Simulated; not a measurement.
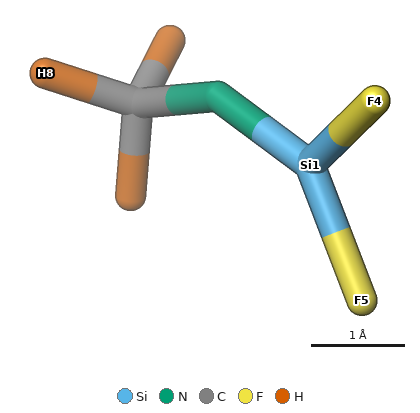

Fig. 1: The structure as given in the input (stick view, seen at a tilt; atoms are numbered from 1 in the order of the input).

# Geometry relaxation, with input and output: CH₃F₂NSi

- system: CH₃F₂NSi
- method: RKS PBE0-D4/def2-TZVP

Figures and captions count atoms from 1; the log counts them from 0 in places.

**Input file**
```yaml
crystal:
  periodic: [false, false, false]
  atoms:
    - {symbol: Si, position_ang: [-0.426273, 1.688311, -0.235431]}
    - {symbol: N, position_ang: [-0.269994, 0.180632, 0.052335]}
    - {symbol: C, position_ang: [-0.714558, -1.140559, -0.239646]}
    - {symbol: F, position_ang: [0.446483, 2.778504, 0.479307]}
    - {symbol: F, position_ang: [-1.362971, 2.522757, -1.189848]}
    - {symbol: H, position_ang: [-1.460074, -1.197334, -1.039482]}
    - {symbol: H, position_ang: [-1.150195, -1.596905, 0.655423]}
    - {symbol: H, position_ang: [0.136323, -1.765744, -0.530628]}
basis:
  gaussian: {orbitals: def2-TZVP}
hamiltonian: {xc: pbe0, dispersion: d4}
relax: {f_tol: 0.005, max_steps: 200}
```

Launch command:
```bash
dft run in.yaml --threads 4 --pin off --events-out ev --progress --plain --max-ram 9574MiB
```

**Log**
```
Functional definition: PBE0
  name "PBE0"
  cite "Adamo & Barone, J. Chem. Phys. 110, 6158 (1999) doi:10.1063/1.478522"
  cite "Perdew, Burke & Ernzerhof, Phys. Rev. Lett. 77, 3865 (1996) doi:10.1103/PhysRevLett.77.3865"
  parent pbe
  parameter a = 0.25
  parameter kappa = 0.804
  parameter beta = 0.06672455060314922
  exchange = (1 - a)*pbe_x(kappa = kappa, mu = beta*pi^2/3) + a*exact_x
  correlation = pbe_c(beta = beta)
1047 factors; their error is unknown
mean field evaluation 1: about -15869.9193 eV, gradient 7.8e1 eV
mean field evaluation 2: about -15831.2559 eV, gradient 1.4e2 eV
mean field evaluation 4: about -15881.4350 eV, gradient 1.1e1 eV
mean field evaluation 8: about -15881.5900 eV, gradient 2.8e-1 eV
mean field evaluation 16: about -15881.6439 eV, gradient 2.3e-4 eV
mean field -15881.64385368 eV, -583.6396466579 hartree, gradient 6.5e-5 eV, S^2 0.000000; 0 other end points of the search recorded, 0 dependent functions left out
the calculation of the forces begins
reference -15881.64388341 eV, -583.6396477504 hartree; 24, 24 occupied and 155, 155 virtual orbitals, 1047 factors
relax step   1: F+E_penalty+E_count = -15881.76809783 eV  Δ(F+E_penalty+E_count) = +0.000e0 eV  max|allowed force component| = 8.038e-2 eV/Å  Δτ_max = 0.0000 Å  (29 SCF iters, accepted)
these checks for a lower state are left out or cut short: starts, cluster_reference, orbital_swaps, neighbouring_geometries, increment
1047 factors; their error is unknown
mean field -15881.64391944 eV, -583.6396490747 hartree, gradient 2.4e-5 eV, S^2 0.000000; 0 other end points of the search recorded, 0 dependent functions left out
the calculation of the forces begins
reference -15881.64394917 eV, -583.6396501672 hartree; 24, 24 occupied and 155, 155 virtual orbitals, 1047 factors
relax step   2: F+E_penalty+E_count = -15881.76816199 eV  Δ(F+E_penalty+E_count) = -6.417e-5 eV  max|allowed force component| = 4.928e-2 eV/Å  Δτ_max = 0.0035 Å  (34 SCF iters, accepted)
these checks for a lower state are left out or cut short: starts, cluster_reference, orbital_swaps, neighbouring_geometries, increment
1047 factors; their error is unknown
mean field evaluation 32: about -15881.6440 eV, gradient 2.4e-5 eV
mean field -15881.64402762 eV, -583.6396530500 hartree, gradient 2.4e-5 eV, S^2 0.000000; 0 other end points of the search recorded, 0 dependent functions left out
the calculation of the forces begins
reference -15881.64405734 eV, -583.6396541424 hartree; 24, 24 occupied and 155, 155 virtual orbitals, 1047 factors
relax step   3: F+E_penalty+E_count = -15881.76825768 eV  Δ(F+E_penalty+E_count) = -9.569e-5 eV  max|allowed force component| = 3.747e-2 eV/Å  Δτ_max = 0.0124 Å  (33 SCF iters, accepted)
these checks for a lower state are left out or cut short: starts, cluster_reference, orbital_swaps, neighbouring_geometries, increment
1047 factors; their error is unknown
mean field -15881.64408246 eV, -583.6396550654 hartree, gradient 2.4e-5 eV, S^2 0.000000; 0 other end points of the search recorded, 0 dependent functions left out
the calculation of the forces begins
reference -15881.64411219 eV, -583.6396561581 hartree; 24, 24 occupied and 155, 155 virtual orbitals, 1047 factors
relax step   4: F+E_penalty+E_count = -15881.76829425 eV  Δ(F+E_penalty+E_count) = -3.657e-5 eV  max|allowed force component| = 3.496e-2 eV/Å  Δτ_max = 0.0048 Å  (34 SCF iters, accepted)
these checks for a lower state are left out or cut short: starts, cluster_reference, orbital_swaps, neighbouring_geometries, increment
1047 factors; their error is unknown
mean field -15881.64416789 eV, -583.6396582047 hartree, gradient 2.4e-5 eV, S^2 0.000000; 0 other end points of the search recorded, 0 dependent functions left out
the calculation of the forces begins
reference -15881.64419762 eV, -583.6396592976 hartree; 24, 24 occupied and 155, 155 virtual orbitals, 1047 factors
relax step   5: F+E_penalty+E_count = -15881.76835398 eV  Δ(F+E_penalty+E_count) = -5.973e-5 eV  max|allowed force component| = 3.426e-2 eV/Å  Δτ_max = 0.0110 Å  (33 SCF iters, accepted)
these checks for a lower state are left out or cut short: starts, cluster_reference, orbital_swaps, neighbouring_geometries, increment
1047 factors; their error is unknown
mean field -15881.64425482 eV, -583.6396613996 hartree, gradient 2.4e-5 eV, S^2 0.000000; 0 other end points of the search recorded, 0 dependent functions left out
the calculation of the forces begins
reference -15881.64428457 eV, -583.6396624929 hartree; 24, 24 occupied and 155, 155 virtual orbitals, 1047 factors
relax step   6: F+E_penalty+E_count = -15881.76841348 eV  Δ(F+E_penalty+E_count) = -5.950e-5 eV  max|allowed force component| = 1.424e-2 eV/Å  Δτ_max = 0.0087 Å  (33 SCF iters, accepted)
these checks for a lower state are left out or cut short: starts, cluster_reference, orbital_swaps, neighbouring_geometries, increment
1047 factors; their error is unknown
mean field -15881.64429967 eV, -583.6396630478 hartree, gradient 2.4e-5 eV, S^2 0.000000; 0 other end points of the search recorded, 0 dependent functions left out
the calculation of the forces begins
reference -15881.64432943 eV, -583.6396641414 hartree; 24, 24 occupied and 155, 155 virtual orbitals, 1047 factors
relax step   7: F+E_penalty+E_count = -15881.76844122 eV  Δ(F+E_penalty+E_count) = -2.774e-5 eV  max|allowed force component| = 5.262e-3 eV/Å  Δτ_max = 0.0084 Å  (33 SCF iters, accepted)
these checks for a lower state are left out or cut short: starts, cluster_reference, orbital_swaps, neighbouring_geometries, increment
1047 factors; their error is unknown
mean field evaluation 64: about -15881.6443 eV, gradient 7.9e-5 eV
mean field -15881.64431564 eV, -583.6396636346 hartree, gradient 2.4e-5 eV, S^2 0.000000; 0 other end points of the search recorded, 0 dependent functions left out
the calculation of the forces begins
reference -15881.64434540 eV, -583.6396647284 hartree; 24, 24 occupied and 155, 155 virtual orbitals, 1047 factors
relax step   8: F+E_penalty+E_count = -15881.76844957 eV  Δ(F+E_penalty+E_count) = -8.346e-6 eV  max|allowed force component| = 6.967e-3 eV/Å  Δτ_max = 0.0037 Å  (34 SCF iters, accepted)
these checks for a lower state are left out or cut short: starts, cluster_reference, orbital_swaps, neighbouring_geometries, increment
1047 factors; their error is unknown
mean field -15881.64431814 eV, -583.6396637265 hartree, gradient 2.4e-5 eV, S^2 0.000000; 0 other end points of the search recorded, 0 dependent functions left out
the calculation of the forces begins
reference -15881.64434791 eV, -583.6396648204 hartree; 24, 24 occupied and 155, 155 virtual orbitals, 1047 factors
relax step   9: F+E_penalty+E_count = -15881.76845526 eV  Δ(F+E_penalty+E_count) = -5.689e-6 eV  max|allowed force component| = 4.271e-3 eV/Å  Δτ_max = 0.0014 Å  (34 SCF iters, accepted)
1047 factors; their error is unknown
mean field evaluation 96: about -15881.6443 eV, gradient 2.8e-3 eV
```

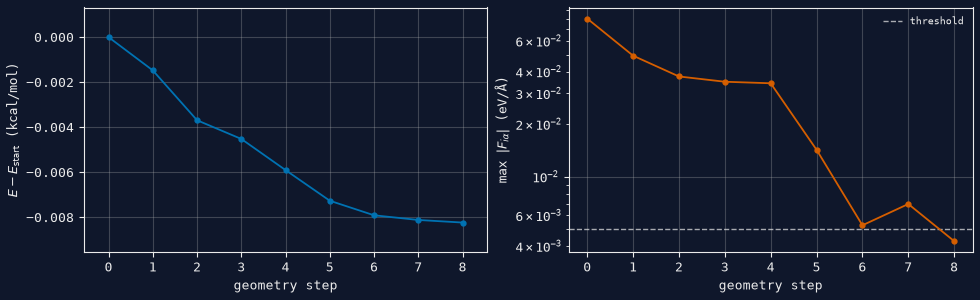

Fig. 2: Progress of the relaxation, step by step (the first geometry is step 0 here and step 1 in the log).

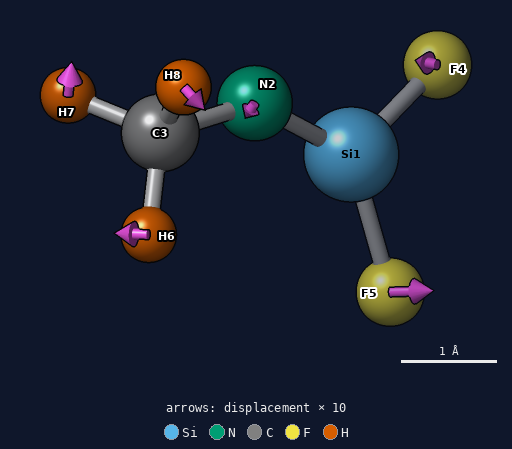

Fig. 3: The starting structure with the displacements as pink arrows, magnified 10 times (ball-and-stick view, seen at a tilt). The two geometries are laid on each other by the best rigid fit. The atom that moves furthest after the best rigid fit is F5 (0.053 Å). By element the largest moves are F 0.053 Å, H 0.042 Å, N 0.022 Å, C 0.005 Å, Si 0.004 Å. After 8 geometry steps the energy has fallen by 0.01 kcal/mol. Largest force component: 0.08 eV/Å at the start, 0.0043 eV/Å at the end. (Atoms are counted from 1 in the order of the input.)

```
mean field -15881.64431814 eV, -583.6396637265 hartree, gradient 2.4e-5 eV, S^2 0.000000; 1 other end points of the search recorded, 0 dependent functions left out
the calculation of the forces begins
reference -15881.64434791 eV, -583.6396648204 hartree; 24, 24 occupied and 155, 155 virtual orbitals, 1047 factors
Total energy: -15881.76848503 eV, -583.6442267754 hartree
Atom 0 at    -0.427325     1.690702    -0.238851 Å, force     0.002298    -0.001588     0.000765 eV/Å
Atom 1 at    -0.291719     0.183703     0.050708 Å, force     0.000567    -0.000913     0.004271 eV/Å
Atom 2 at    -0.717669    -1.142980    -0.236610 Å, force     0.000240     0.000183    -0.002028 eV/Å
Atom 3 at     0.427376     2.776877     0.504918 Å, force    -0.000553     0.001072    -0.001029 eV/Å
Atom 4 at    -1.323836     2.535130    -1.223546 Å, force    -0.001468     0.002222    -0.001428 eV/Å
Atom 5 at    -1.488178    -1.209593    -1.011853 Å, force    -0.001083    -0.000625    -0.001097 eV/Å
Atom 6 at    -1.114443    -1.614849     0.668444 Å, force    -0.000143    -0.000428     0.000944 eV/Å
Atom 7 at     0.134536    -1.749329    -0.561179 Å, force     0.000143     0.000078    -0.000398 eV/Å
Dipole moment:    -0.125407    -0.045407    -0.119688 e Å
```

**Trajectory as extended XYZ (Å, eV, eV/Å), 9 frames, from step=1 to step=9**
```
8
Properties=species:S:1:pos:R:3:forces:R:3 step=1 energy=-15881.76810
Si   -0.4263    1.6883   -0.2354    0.0043  -0.0804   0.0149
N    -0.2700    0.1806    0.0523   -0.0101   0.0247  -0.0093
C    -0.7146   -1.1406   -0.2396    0.0195   0.0171   0.0068
F     0.4465    2.7785    0.4793    0.0070   0.0224   0.0051
F    -1.3630    2.5228   -1.1898   -0.0069   0.0242  -0.0132
H    -1.4601   -1.1973   -1.0395   -0.0047  -0.0080  -0.0004
H    -1.1502   -1.5969    0.6554   -0.0020  -0.0019  -0.0009
H     0.1363   -1.7657   -0.5306   -0.0071   0.0018  -0.0031
8
Properties=species:S:1:pos:R:3:forces:R:3 step=2 energy=-15881.76816
Si   -0.4268    1.6882   -0.2349    0.0068  -0.0493   0.0058
N    -0.2707    0.1808    0.0526   -0.0109   0.0113  -0.0083
C    -0.7146   -1.1404   -0.2395    0.0104   0.0089   0.0076
F     0.4454    2.7787    0.4806    0.0020   0.0154   0.0037
F    -1.3605    2.5233   -1.1922   -0.0036   0.0168  -0.0064
H    -1.4618   -1.1982   -1.0377   -0.0029  -0.0019  -0.0005
H    -1.1482   -1.5979    0.6560    0.0004  -0.0019   0.0001
H     0.1360   -1.7648   -0.5328   -0.0021   0.0008  -0.0021
8
Properties=species:S:1:pos:R:3:forces:R:3 step=3 energy=-15881.76826
Si   -0.4260    1.6877   -0.2364   -0.0020   0.0375  -0.0002
N    -0.2725    0.1810    0.0518   -0.0134  -0.0131  -0.0007
C    -0.7149   -1.1403   -0.2386   -0.0053  -0.0166  -0.0037
F     0.4388    2.7793    0.4879   -0.0060  -0.0082  -0.0084
F    -1.3516    2.5256   -1.2004    0.0118  -0.0078   0.0081
H    -1.4690   -1.2004   -1.0307    0.0033   0.0090   0.0031
H    -1.1403   -1.6011    0.6592    0.0062   0.0026   0.0018
H     0.1342   -1.7621   -0.5408    0.0054  -0.0033   0.0001
8
Properties=species:S:1:pos:R:3:forces:R:3 step=4 energy=-15881.76829
Si   -0.4251    1.6884   -0.2355   -0.0191   0.0350  -0.0189
N    -0.2770    0.1814    0.0509    0.0038  -0.0035   0.0114
C    -0.7155   -1.1411   -0.2385   -0.0037  -0.0121  -0.0027
F     0.4379    2.7808    0.4898   -0.0056  -0.0164  -0.0057
F    -1.3477    2.5256   -1.2032    0.0175  -0.0047   0.0144
H    -1.4716   -1.2018   -1.0284    0.0002   0.0018   0.0008
H    -1.1369   -1.6035    0.6605    0.0052   0.0012  -0.0002
H     0.1347   -1.7601   -0.5435    0.0017  -0.0012   0.0008
8
Properties=species:S:1:pos:R:3:forces:R:3 step=5 energy=-15881.76835
Si   -0.4274    1.6889   -0.2350   -0.0010   0.0343  -0.0258
N    -0.2803    0.1818    0.0511   -0.0019  -0.0019   0.0062
C    -0.7160   -1.1416   -0.2381   -0.0106  -0.0124   0.0029
F     0.4346    2.7798    0.4938   -0.0070  -0.0145   0.0005
F    -1.3398    2.5290   -1.2100    0.0096  -0.0114   0.0160
H    -1.4769   -1.2039   -1.0235    0.0054   0.0028   0.0053
H    -1.1297   -1.6069    0.6630    0.0022   0.0011  -0.0033
H     0.1343   -1.7576   -0.5490    0.0033   0.0022  -0.0017
8
Properties=species:S:1:pos:R:3:forces:R:3 step=6 energy=-15881.76841
Si   -0.4273    1.6897   -0.2369   -0.0030   0.0109  -0.0142
N    -0.2837    0.1824    0.0500   -0.0083  -0.0009   0.0039
C    -0.7167   -1.1424   -0.2376    0.0011  -0.0043  -0.0005
F     0.4310    2.7787    0.4986    0.0017  -0.0047   0.0031
F    -1.3335    2.5323   -1.2150    0.0036  -0.0083   0.0068
H    -1.4815   -1.2066   -1.0190    0.0037   0.0035   0.0044
H    -1.1238   -1.6095    0.6655    0.0020   0.0025  -0.0031
H     0.1342   -1.7550   -0.5536   -0.0010   0.0014  -0.0004
8
Properties=species:S:1:pos:R:3:forces:R:3 step=7 energy=-15881.76844
Si   -0.4273    1.6904   -0.2383   -0.0016  -0.0019  -0.0050
N    -0.2880    0.1831    0.0494   -0.0038  -0.0005   0.0053
C    -0.7172   -1.1430   -0.2370    0.0023   0.0028  -0.0028
F     0.4280    2.7775    0.5031    0.0043   0.0015   0.0027
F    -1.3273    2.5345   -1.2202   -0.0009  -0.0023   0.0001
H    -1.4858   -1.2085   -1.0143    0.0009  -0.0015   0.0011
H    -1.1179   -1.6122    0.6678    0.0016   0.0002  -0.0022
H     0.1343   -1.7523   -0.5583   -0.0028   0.0018   0.0008
8
Properties=species:S:1:pos:R:3:forces:R:3 step=8 energy=-15881.76845
Si   -0.4273    1.6908   -0.2387    0.0001  -0.0047  -0.0021
N    -0.2907    0.1836    0.0497   -0.0035  -0.0026   0.0048
C    -0.7177   -1.1430   -0.2368    0.0070   0.0006  -0.0015
F     0.4275    2.7771    0.5047    0.0024   0.0025   0.0012
F    -1.3246    2.5353   -1.2226   -0.0021   0.0018  -0.0017
H    -1.4876   -1.2100   -1.0125   -0.0019   0.0013  -0.0009
H    -1.1152   -1.6140    0.6685   -0.0002   0.0006   0.0000
H     0.1344   -1.7501   -0.5603   -0.0017   0.0005   0.0002
8
Properties=species:S:1:pos:R:3:forces:R:3 step=9 energy=-15881.76845
Si   -0.4273    1.6907   -0.2389    0.0023  -0.0016   0.0008
N    -0.2917    0.1837    0.0507    0.0006  -0.0009   0.0043
C    -0.7177   -1.1430   -0.2366    0.0002   0.0002  -0.0020
F     0.4274    2.7769    0.5049   -0.0006   0.0011  -0.0010
F    -1.3238    2.5351   -1.2235   -0.0015   0.0022  -0.0014
H    -1.4882   -1.2096   -1.0119   -0.0011  -0.0006  -0.0011
H    -1.1144   -1.6148    0.6684   -0.0001  -0.0004   0.0009
H     0.1345   -1.7493   -0.5612    0.0001   0.0001  -0.0004
```

**Key numbers**

- outcome: converged
- total energy: −15881.7685 eV
- mean-field energy: −15881.6443 eV
- dispersion energy: −0.1241 eV
- SCF solution under orbital rotations: stable
- largest force (length of the vector) at the end: 0.004 eV/Å
- dipole moment: 0.86 D
- hardware: 4 threads of Intel Xeon @ 2.50GHz, 31 GiB of memory available, shared host
- wall time: 34 s (CPU time 1.9 min)
- peak memory: 0.5 GiB
